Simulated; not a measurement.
## Geometry relaxation of Au (part 1 of 3)

The run: geometry relaxation of Au (interface cell, 21 atoms in the cell). Method and program: DFT PBE, scalar-relativistic, plane waves, PAW, no spin polarisation.

The structure derives from an entry of the Crystallography Open Database. It belongs to a series of runs on one base structure; here: symmetric tilt boundary Sigma 11 (3 1 1), mirror on the next plane, shift [0, 0].

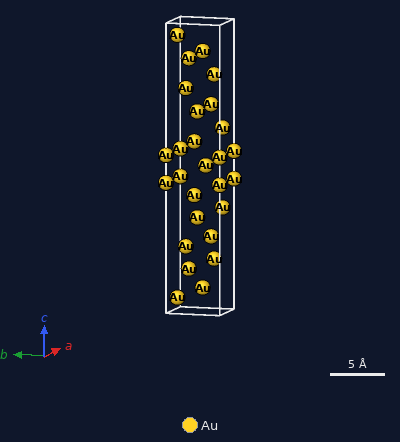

Figure 1. The input geometry (spheres-only view of the cell of the calculation, seen at an oblique angle). An atom can appear more than once, as a periodic image.

Results in brief

| quantity | value |
| --- | --- |
| outcome | converged |
| electrons treated | 399 |
| free energy | −276134.9133 eV |
| Fermi energy | 17.982 eV |
| gap on the k-point mesh | none (metallic) |
| final volume | 396.61 Å³ |
| largest force (length of the vector) at the end | 0.012 eV/Å |
| hardware | 4 threads of Intel Xeon @ 2.50GHz (Skylake/Cascade Lake), 189 GiB of memory available, shared host |
| wall time | 39 min (CPU time 2.5 h) |
| peak memory | 5.8 GiB |

Remarks

Spin–orbit coupling is left out, which matters for Au.

The input
```yaml
crystal:
  lattice:
    - [2.9402301135, 0.0, 0.0]
    - [-1.4701150567, 4.8758200418, 0.0]
    - [0.0, 0.0, 27.8818033234]
  atoms:
    - { symbol: Au, position: [0.1818181818, 0.3636363636, 0.0898859704] }
    - { symbol: Au, position: [0.3636363636, 0.7272727273, 0.2247823741] }
    - { symbol: Au, position: [0.4545454545, 0.9090909091, 0.0449205025] }
    - { symbol: Au, position: [0.0909090909, 0.1818181818, 0.2697478421] }
    - { symbol: Au, position: [0.2727272727, 0.5454545455, 0.4046442458] }
    - { symbol: Au, position: [0.6363636364, 0.2727272727, 0.1798169062] }
    - { symbol: Au, position: [0.8181818182, 0.6363636364, 0.31471331] }
    - { symbol: Au, position: [0.9090909091, 0.8181818182, 0.1348514383] }
    - { symbol: Au, position: [0.5454545455, 0.0909090909, 0.3596787779] }
    - { symbol: Au, position: [1.0, 1.0, 0.4496097137] }
    - { symbol: Au, position: [0.7272727273, 0.4545454545, 0.4973100736] }
    - { symbol: Au, position: [0.1818181818, 0.3636363636, 0.9047341767] }
    - { symbol: Au, position: [0.3636363636, 0.7272727273, 0.769837773] }
    - { symbol: Au, position: [0.4545454545, 0.9090909091, 0.9496996447] }
    - { symbol: Au, position: [0.0909090909, 0.1818181818, 0.7248723051] }
    - { symbol: Au, position: [0.2727272727, 0.5454545455, 0.5899759013] }
    - { symbol: Au, position: [0.6363636364, 0.2727272727, 0.8148032409] }
    - { symbol: Au, position: [0.8181818182, 0.6363636364, 0.6799068371] }
    - { symbol: Au, position: [0.9090909091, 0.8181818182, 0.8597687088] }
    - { symbol: Au, position: [0.5454545455, 0.0909090909, 0.6349413692] }
    - { symbol: Au, position: [1.0, 1.0, 0.5450104334] }
basis:
  ecutwfc: 420
kpoints:
  mp_grid: { grid: [12, 12, 2] }
hamiltonian:
  xc: pbe
scf:
  occupations: { method: gaussian, width: 0.1 }
output:
  forces: true
  stress: true
  eigenvalues: true
  populations: true
  write_density: true
  write_potential: true
  elf: true
  volumetric_format: npy
relax:
  adjacent_minimum: "off"
  f_tol: 0.02
  max_steps: 60
  cell: { fix: [a, b, alpha, beta, gamma], stress_tol: 0.1 }
```

Launch command:
```bash
dft run input.yaml --threads 4 --pin off --max-ram 11264MiB --backend cpu --events-out ev --progress --plain --runs-dir out
```

Output
```
Engine: dft, x86_64-unknown-linux-gnu
Pseudopotentials: kind: paw
Pseudopotential: Au, paw, valence charge 19, recommended cutoff 420 eV (normal), Au.paw
Functional definition: PBE
  parameter kappa = 0.804
  parameter beta = 0.06672455060314922
  exchange = pbe_x(kappa = kappa, mu = beta*pi^2/3)
  correlation = pbe_c(beta = beta)
Crystal: 21 atoms, lattice volume = 399.714 Å³
Basis set: ecut = 420 eV, 7753 PW (Γ), exchange–correlation on 40×72×384 points (8 copies of the dense FFT grid, shifted against one another)
Bands: 240, of which v1, the nominal top of the filled ones, is band 200 counted from 1 (199 counted from 0)
Symmetry: 4 space group operations
Space group: Amm2 (ITA 38), of the structure as read, at distance tolerance 7.4e-5 Å
k-points: 86 of 288 (time reversal used)
Non-local potential: Au, projectors of the file, l = 0: 3, l = 1: 2, l = 2: 2, l = 3: 1
PAW form: soft (Blöchl's): semilocal exchange-correlation on the pseudo side does not see the compensation charge
PAW one-centre angular grid: Au, 590 points (default); XC on 64 Gauss nodes
Initial density: superposition of atomic densities (neutral atoms: chi_scale 0, normalization atom), corrected by the library's trained network
Initial wavefunctions: pseudopotential atomic-orbital guess
Functional: x = pbe(κ = 0.804, μ = 0.2195149727645171), c = pbe(β = 0.06672455060314922)
SCF iter   1: F=—  HF=-276134.873150 eV  |F-HF|=—  |Δ(HF+E_count)|=         —  Δρ=3.57e-3  dr2=2.46e0  ethr=1.77e-3  ⟨swp⟩=4.9  Hψ=63419  notcnv=0  defer=1682
preconditioner: auto → LDOS  [metal: Δε(μ)=0.006 eV  Ē_g=9.905 eV  σ=0.100 eV  W_gap=0.04  n_scr=132 (ndim 8)  ℏωp=28.2 eV  f_vac=0.033  D(μ)=6.37/eV (n_scr^D=32)  β→1.0]
SCF iter   2: F=—  HF=-276134.828138 eV  |F-HF|=—  |Δ(HF+E_count)|=   4.50e-2  Δρ=1.65e-3  dr2=6.27e-2  ethr=6.17e-4  ⟨swp⟩=1.0  Hψ=23740  notcnv=0  defer=1845
SCF iter   3: F=—  HF=-276134.823230 eV  |F-HF|=—  |Δ(HF+E_count)|=   4.91e-3  Δρ=7.90e-4  dr2=7.63e-3  ethr=1.57e-5  ⟨swp⟩=2.1  Hψ=27921  notcnv=0  defer=1845
SCF iter   4: F=—  HF=-276134.821838 eV  |F-HF|=—  |Δ(HF+E_count)|=   1.39e-3  Δρ=1.60e-4  dr2=1.91e-4  ethr=1.91e-6  ⟨swp⟩=2.2  Hψ=28398  notcnv=0  defer=1845
SCF iter   5: F=—  HF=-276134.821819 eV  |F-HF|=—  |Δ(HF+E_count)|=   1.95e-5  Δρ=3.73e-5  dr2=7.29e-6  ethr=4.78e-8  ⟨swp⟩=2.0  Hψ=28601  notcnv=0  defer=1845
SCF iter   6: F=—  HF=-276134.822180 eV  |F-HF|=—  |Δ(HF+E_count)|=   3.62e-4  Δρ=1.32e-5  dr2=1.27e-6  ethr=1.83e-9  ⟨swp⟩=2.0  Hψ=28369  notcnv=0  defer=1847
SCF iter   7: F=—  HF=-276134.822181 eV  |F-HF|=—  |Δ(HF+E_count)|=   2.23e-7  Δρ=4.70e-6  dr2=1.70e-7  ethr=3.19e-10  ⟨swp⟩=2.0  Hψ=27848  notcnv=0  defer=1847
SCF iter   8: F=-276134.822181 eV  HF=-276134.822181 eV  |F-HF|=1.46e-9  |Δ(HF+E_count)|=   3.31e-8  Δρ=1.39e-6  dr2=1.18e-8  ethr=2.51e-11  ⟨swp⟩=16.4  Hψ=162789  notcnv=0
SCF 1 converged in 8 iterations: F = -276134.822181 eV  dr2 = 1.18e-8
  greatest PAW one-centre occupation: 1.000 electrons in one spin orbital (limit 2), on the Au atom at site 18 (counted from 0), in its partial waves of l = 0
relax step   1: F+E_penalty+E_count = -276134.82218075 eV  Δ(F+E_penalty+E_count) = +0.000e0 eV  max|allowed force component| = 6.706e-1 eV/Å  Δτ_max = 0.0000 Å  P = -1.293 GPa  Ω = 399.714 Å³  fix = [a, b, alpha, beta, gamma]  reactions: a -1.784, b -2.030 GPa; gamma +0.074 GPa/rad  (8 SCF iters, dr2 threshold 1.00e-7 eV, accepted)
Crystal: 21 atoms, lattice volume = 395.609 Å³
Basis set: ecut = 420 eV, 7697 PW (Γ), exchange–correlation on 40×72×384 points (8 copies of the dense FFT grid, shifted against one another)
Initial density: handed on by an earlier stage of this run
Initial wavefunctions: those handed on with the density
iter 1 solved again at ethr=6.23e-5 eV; its pass at ethr=3.10e-3 eV (dr2=2.48e-1 eV) is discarded
SCF iter   1: F=—  HF=-276134.910388 eV  |F-HF|=—  |Δ(HF+E_count)|=         —  Δρ=6.19e-3  dr2=2.29e-1  ethr=6.23e-5  ⟨swp⟩=2.3  Hψ=84540  notcnv=0
preconditioner: auto → LDOS  [metal: Δε(μ)=0.001 eV  Ē_g=9.974 eV  σ=0.100 eV  W_gap=0.01  n_scr=130 (ndim 8)  ℏωp=28.4 eV  f_vac=0.029  D(μ)=6.64/eV (n_scr^D=36)  β→1.0]
SCF iter   2: F=—  HF=-276134.901679 eV  |F-HF|=—  |Δ(HF+E_count)|=   8.71e-3  Δρ=3.48e-3  dr2=1.39e-1  ethr=5.75e-5  ⟨swp⟩=2.0  Hψ=34542  notcnv=0
SCF iter   3: F=—  HF=-276134.875846 eV  |F-HF|=—  |Δ(HF+E_count)|=   2.58e-2  Δρ=6.57e-4  dr2=1.98e-3  ethr=3.49e-5  ⟨swp⟩=2.0  Hψ=30883  notcnv=0
SCF iter   4: F=—  HF=-276134.875778 eV  |F-HF|=—  |Δ(HF+E_count)|=   6.73e-5  Δρ=2.23e-4  dr2=2.71e-4  ethr=4.96e-7  ⟨swp⟩=2.0  Hψ=32468  notcnv=0
SCF iter   5: F=—  HF=-276134.875718 eV  |F-HF|=—  |Δ(HF+E_count)|=   6.00e-5  Δρ=5.41e-5  dr2=1.82e-5  ethr=6.79e-8  ⟨swp⟩=2.1  Hψ=30166  notcnv=0
SCF iter   6: F=-276134.875715 eV  HF=-276134.875717 eV  |F-HF|=1.35e-6  |Δ(HF+E_count)|=   1.39e-6  Δρ=1.41e-5  dr2=1.95e-6  ethr=5.26e-10  ⟨swp⟩=12.8  Hψ=161058  notcnv=0
SCF 2 converged in 6 iterations: F = -276134.875715 eV  dr2 = 1.95e-6
  Residual-converged pass: ⟨swp⟩=1.0  Hψ=20984  notcnv=0  max |occ|·‖R‖ = 7.1e-9 eV (tolerance 1.0e-8 eV)  dr2=1.95e-6  dr2_onsite=4.34e-8  max |Δocc| = 4.1e-11
  greatest PAW one-centre occupation: 1.000 electrons in one spin orbital (limit 2), on the Au atom at site 12 (counted from 0), in its partial waves of l = 0
relax step   2: F+E_penalty+E_count = -276134.87571546 eV  Δ(F+E_penalty+E_count) = -5.353e-2 eV  max|allowed force component| = 3.664e-1 eV/Å  Δτ_max = 0.1412 Å  P = -0.322 GPa  Ω = 395.609 Å³  energy of the carried Pulay correction = +1.292e-3 eV  fix = [a, b, alpha, beta, gamma]  reactions: a -0.645, b -0.807 GPa; gamma +0.049 GPa/rad  (6 SCF iters, dr2 threshold 2.10e-6 eV, accepted)
Crystal: 21 atoms, lattice volume = 397.445 Å³
Basis set: ecut = 420 eV, 7717 PW (Γ), exchange–correlation on 40×72×384 points (8 copies of the dense FFT grid, shifted against one another)
iter 1 solved again at ethr=8.32e-6 eV; its pass at ethr=3.10e-3 eV (dr2=3.32e-2 eV) is discarded
SCF iter   1: F=—  HF=-276134.916314 eV  |F-HF|=—  |Δ(HF+E_count)|=         —  Δρ=2.45e-3  dr2=3.79e-2  ethr=8.32e-6  ⟨swp⟩=2.2  Hψ=82886  notcnv=0
preconditioner: auto → LDOS  [metal: Δε(μ)=0.014 eV  Ē_g=9.946 eV  σ=0.100 eV  W_gap=0.08  n_scr=132 (ndim 8)  ℏωp=28.3 eV  f_vac=0.029  D(μ)=6.51/eV (n_scr^D=36)  β→1.0]
SCF iter   2: F=—  HF=-276134.914994 eV  |F-HF|=—  |Δ(HF+E_count)|=   1.32e-3  Δρ=1.22e-3  dr2=1.89e-2  ethr=8.32e-6  ⟨swp⟩=2.0  Hψ=32207  notcnv=0
SCF iter   3: F=—  HF=-276134.911699 eV  |F-HF|=—  |Δ(HF+E_count)|=   3.30e-3  Δρ=2.80e-4  dr2=4.18e-4  ethr=4.73e-6  ⟨swp⟩=2.0  Hψ=30519  notcnv=0
SCF iter   4: F=—  HF=-276134.911946 eV  |F-HF|=—  |Δ(HF+E_count)|=   2.47e-4  Δρ=8.45e-5  dr2=4.06e-5  ethr=1.05e-7  ⟨swp⟩=2.0  Hψ=34603  notcnv=0
SCF iter   5: F=-276134.911936 eV  HF=-276134.911937 eV  |F-HF|=7.50e-7  |Δ(HF+E_count)|=   9.27e-6  Δρ=1.93e-5  dr2=1.47e-6  ethr=5.26e-10  ⟨swp⟩=10.8  Hψ=165683  notcnv=0
SCF 3 converged in 5 iterations: F = -276134.911936 eV  dr2 = 1.47e-6
relax step   3: F+E_penalty+E_count = -276134.91193595 eV  Δ(F+E_penalty+E_count) = -3.622e-2 eV  max|allowed force component| = 8.273e-2 eV/Å  Δτ_max = 0.0655 Å  P = -1.018 GPa  Ω = 397.445 Å³  energy of the carried Pulay correction = +7.128e-4 eV  fix = [a, b, alpha, beta, gamma]  reactions: a -1.369, b -1.445 GPa; gamma +0.023 GPa/rad  (5 SCF iters, dr2 threshold 2.10e-6 eV, accepted)
Crystal: 21 atoms, lattice volume = 396.609 Å³
iter 1 solved again at ethr=1.61e-6 eV; its pass at ethr=3.10e-3 eV (dr2=6.41e-3 eV) is discarded
SCF iter   1: F=—  HF=-276134.914970 eV  |F-HF|=—  |Δ(HF+E_count)|=         —  Δρ=9.70e-4  dr2=5.99e-3  ethr=1.61e-6  ⟨swp⟩=3.0  Hψ=83427  notcnv=0
preconditioner: auto → LDOS  [metal: Δε(μ)=0.008 eV  Ē_g=9.958 eV  σ=0.100 eV  W_gap=0.04  n_scr=132 (ndim 8)  ℏωp=28.3 eV  f_vac=0.029  D(μ)=6.53/eV (n_scr^D=36)  β→1.0]
SCF iter   2: F=—  HF=-276134.914660 eV  |F-HF|=—  |Δ(HF+E_count)|=   3.10e-4  Δρ=5.61e-4  dr2=3.48e-3  ethr=1.50e-6  ⟨swp⟩=2.1  Hψ=31573  notcnv=0
SCF iter   3: F=—  HF=-276134.914006 eV  |F-HF|=—  |Δ(HF+E_count)|=   6.54e-4  Δρ=9.78e-5  dr2=4.12e-5  ethr=8.72e-7  ⟨swp⟩=2.0  Hψ=30305  notcnv=0
SCF iter   4: F=—  HF=-276134.914340 eV  |F-HF|=—  |Δ(HF+E_count)|=   3.33e-4  Δρ=3.53e-5  dr2=6.84e-6  ethr=1.03e-8  ⟨swp⟩=2.0  Hψ=31725  notcnv=0
SCF iter   5: F=—  HF=-276134.914338 eV  |F-HF|=—  |Δ(HF+E_count)|=   1.60e-6  Δρ=8.79e-6  dr2=4.85e-7  ethr=1.72e-9  ⟨swp⟩=2.0  Hψ=30019  notcnv=0
SCF iter   6: F=-276134.914338 eV  HF=-276134.914338 eV  |F-HF|=4.23e-8  |Δ(HF+E_count)|=   3.60e-8  Δρ=2.47e-6  dr2=6.14e-8  ethr=1.07e-10  ⟨swp⟩=9.8  Hψ=136190  notcnv=0
SCF 4 converged in 6 iterations: F = -276134.914338 eV  dr2 = 6.14e-8
relax step   4: F+E_penalty+E_count = -276134.91433797 eV  Δ(F+E_penalty+E_count) = -2.402e-3 eV  max|allowed force component| = 1.158e-2 eV/Å  Δτ_max = 0.0182 Å  P = -0.783 GPa  Ω = 396.609 Å³  energy of the carried Pulay correction = +9.762e-4 eV  fix = [a, b, alpha, beta, gamma]  reactions: a -1.164, b -1.233 GPa; gamma +0.021 GPa/rad  (6 SCF iters, dr2 threshold 4.28e-7 eV, accepted)
Initial wavefunctions: pseudopotential atomic-orbital guess (no wavefunctions were taken with the density)
iter 1 solved again at ethr=1.60e-8 eV; its pass at ethr=3.10e-3 eV (dr2=6.38e-5 eV) is discarded
SCF iter   1: F=—  HF=-276134.912964 eV  |F-HF|=—  |Δ(HF+E_count)|=         —  Δρ=2.33e-5  dr2=4.52e-7  ethr=1.60e-8  ⟨swp⟩=4.2  Hψ=129783  notcnv=0
preconditioner: auto → LDOS  [metal: Δε(μ)=0.008 eV  Ē_g=9.959 eV  σ=0.100 eV  W_gap=0.04  n_scr=132 (ndim 8)  ℏωp=28.3 eV  f_vac=0.029  D(μ)=6.52/eV (n_scr^D=36)  β→1.0]
SCF iter   2: F=—  HF=-276134.913320 eV  |F-HF|=—  |Δ(HF+E_count)|=   3.56e-4  Δρ=7.02e-6  dr2=2.02e-7  ethr=1.13e-10  ⟨swp⟩=2.1  Hψ=37886  notcnv=0
SCF iter   3: F=—  HF=-276134.913320 eV  |F-HF|=—  |Δ(HF+E_count)|=   4.89e-8  Δρ=2.91e-6  dr2=5.38e-8  ethr=5.05e-11  ⟨swp⟩=2.0  Hψ=36209  notcnv=0
SCF iter   4: F=—  HF=-276134.913320 eV  |F-HF|=—  |Δ(HF+E_count)|=   1.26e-8  Δρ=7.91e-7  dr2=2.45e-9  ethr=1.35e-11  ⟨swp⟩=2.1  Hψ=29990  notcnv=0
SCF iter   5: F=-276134.913320 eV  HF=-276134.913320 eV  |F-HF|=2.33e-10  |Δ(HF+E_count)|=  4.07e-10  Δρ=1.94e-7  dr2=3.04e-10  ethr=1.00e-12  ⟨swp⟩=10.0  Hψ=114542  notcnv=0
SCF 5 converged in 5 iterations: F = -276134.913320 eV  dr2 = 3.04e-10
relax step   5: F+E_penalty+E_count = -276134.91332001 eV  Δ(F+E_penalty+E_count) = +1.018e-3 eV  max|allowed force component| = 1.160e-2 eV/Å  Δτ_max = 0.0000 Å  P = -0.782 GPa  Ω = 396.609 Å³  fix = [a, b, alpha, beta, gamma]  reactions: a -1.163, b -1.232 GPa; gamma +0.021 GPa/rad  stress off target by 4.84e-2 GPa on what of the cell is left free  SCF on the basis re-selected at this cell (its energy is not comparable with the rows above)  (5 SCF iters)
```

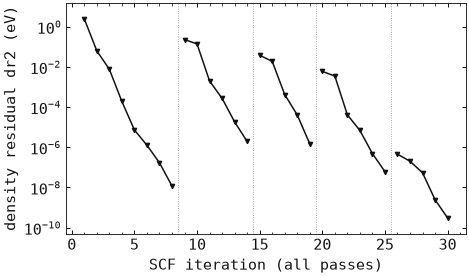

Figure 2. Convergence of the self-consistent field: density residual dr2 against the SCF iteration. The dotted lines part the SCF passes of the relaxation: geometry steps, rejected trials and re-solves on a re-selected basis. The 5 passes take 5 to 8 iterations each, 30 in all.

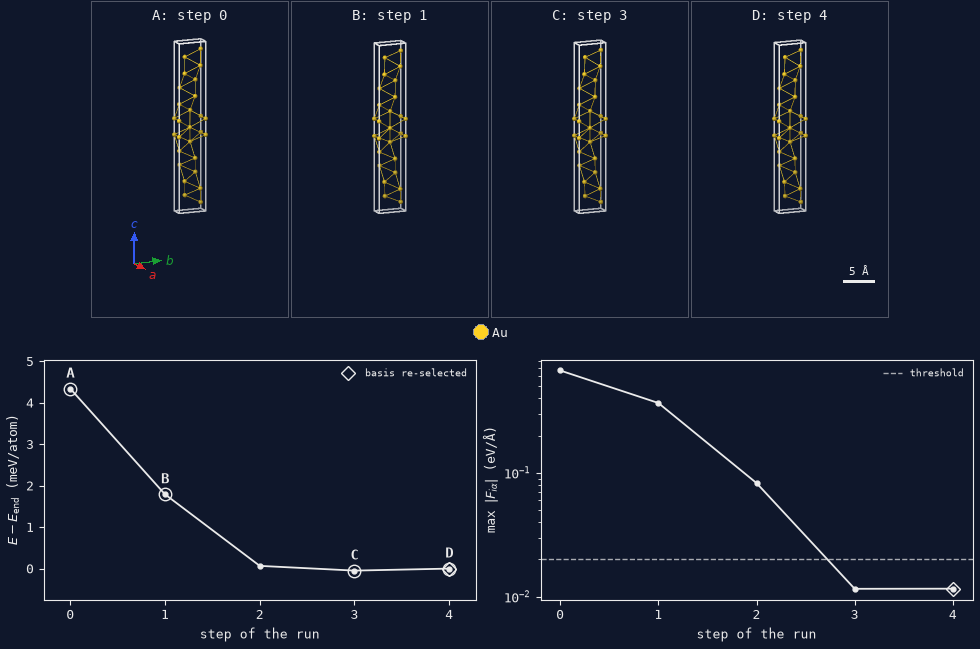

Figure 3. Frames of the relaxation (ball-and-stick view of the cell of the calculation, seen slightly off an axis) above the curves, on which the letters mark them (the first geometry is step 0 here and step 1 in the log).

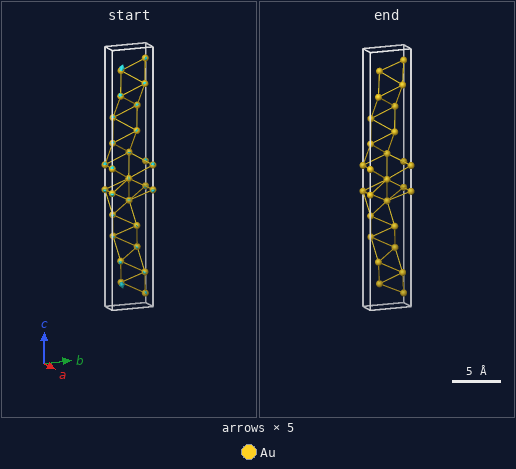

Figure 4. Before (left) and after (right) the relaxation, at one scale (ball-and-stick view of the cell of the calculation, seen slightly off an axis). The teal arrows give the displacements (without the part carried along by the change of the cell), magnified 5 times. The largest moves relative to the cell, 0.14 Å, are those of Au1 and Au12. The drawn cell changes as follows: a stays at 2.940 Å, b stays at 5.093 Å, c 27.882 → 27.665 Å (−0.8 %); the volume changes by −0.8 %. Among the contacts that change: Au10–Au21 2.660 → 2.765 Å, Au12–Au19 2.940 → 3.043 Å, Au12–Au14 2.940 → 2.872 Å, Au14–Au19 2.940 → 2.881 Å. The energy falls by 4.4 meV per atom in 3 geometry steps. The largest force component goes from 0.67 to 0.012 eV/Å. The pressure goes from −1.29 to −0.78 GPa. A last SCF at the same geometry on a re-selected plane-wave basis shifts the energy by +0.0 meV per atom. (Atoms are counted from 1 in the order of the input.)

```
basis re-selected at this cell: Δ(F+E_penalty+E_count) = +1.018e-3 eV, ΔP = +0.001 GPa vs the last step (what re-selecting the basis moved, of the pressure what is left beyond the Pulay correction that the steps carried, after the strain that the cell walked since its last selection, with what the two solves' SCF thresholds leave and, on support functions, any second-order correction that the steps lacked; it is no measure of the basis error at this ecutwfc). This SCF's stress stands 4.84e-2 GPa from its target on what of the cell is left free (relax.cell.stress_tol is 1.00e-1 GPa) and its largest allowed force component is 1.16e-2 eV/Å (relax.f_tol is 2.00e-2 eV/Å): within both
SCF converged after 5 iterations
Free energy (F): -276134.913320 eV
Harris-Foulkes:  -276134.913320 eV  (|F-HF|=2.33e-10)
Internal energy: -276134.880728 eV  (E = F + TS)
E sigma→0 (E₀):  -276134.897024 eV
Entropy (-TS):   -0.032592 eV (-1.552 meV/atom)
Fermi energy:    17.981766 eV
```
